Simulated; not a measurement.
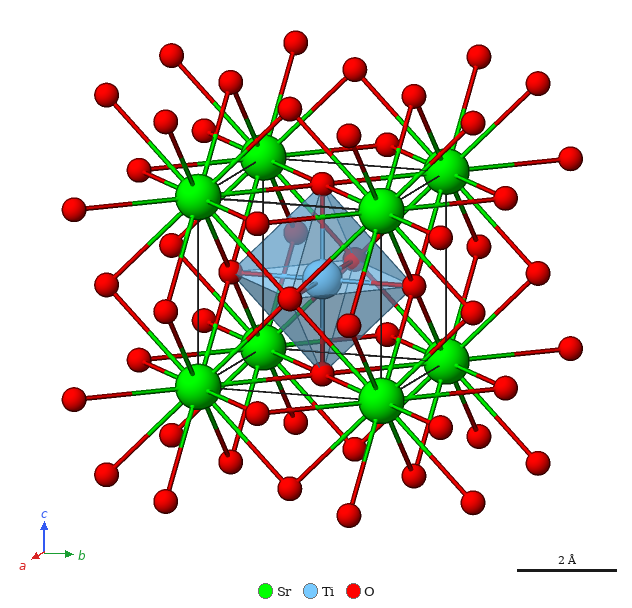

Structure drawing (polyhedral), viewed slightly off an axis. The simulation cell is drawn as a box. Some atoms of the next cells are drawn as well.

Input for the calculation:
```yaml
crystal:
  lattice:
    - [3.9364351354, 0.0, 0.0]
    - [0.0, 3.9364351354, 0.0]
    - [0.0, 0.0, 3.9364351354]
  atoms:
    - { symbol: Sr, position: [0.0, 0.0, 0.0] }
    - { symbol: Ti, position: [0.5, 0.5, 0.5] }
    - { symbol: O, position: [0.5, 0.0, 0.5] }
    - { symbol: O, position: [0.5, 0.5, 0.0] }
    - { symbol: O, position: [0.0, 0.5, 0.5] }
basis:
  ecutwfc: 420
  xc_grid: 2
kpoints:
  mp_grid: { grid: [6, 6, 6] }
  band_path: { path: [VBM, CBM], npoints: 2 }
hamiltonian:
  xc: pbe
scf:
  occupations: { method: gaussian, width: 0.02 }
output:
  forces: true
  stress: true
  eigenvalues: true
```
Run as:
```sh
dft run input.yaml --threads 8 --pin off --max-ram 16384MiB --backend cpu --events-out ev --progress --plain --runs-dir out
```

The calculation used DFT PBE, scalar-relativistic, plane waves, PAW, with plane-wave cutoff 420 eV, a 6×6×6 k-point grid, Gaussian smearing of 0.02 eV, no spin polarisation.

Metal or not?

A semiconductor at this level, with a gap of 1.84 eV.

Give the pressure and its sign.

The computed pressure is 0.0 GPa, close to zero.

Its origin is a structure listed in the Materials Project. Earlier steps of the study, as a rule a relaxation of our own, may have changed the cell and positions, so they can lie some per cent off the listed ones. The program was used for an electronic-structure calculation on it.

The run behind this (5 atoms in its input) took 1.3 s on 8 threads of Arm Neoverse V2, with a peak memory of 0.38 GiB. The host was shared, so the time is rough. The program was a development build.
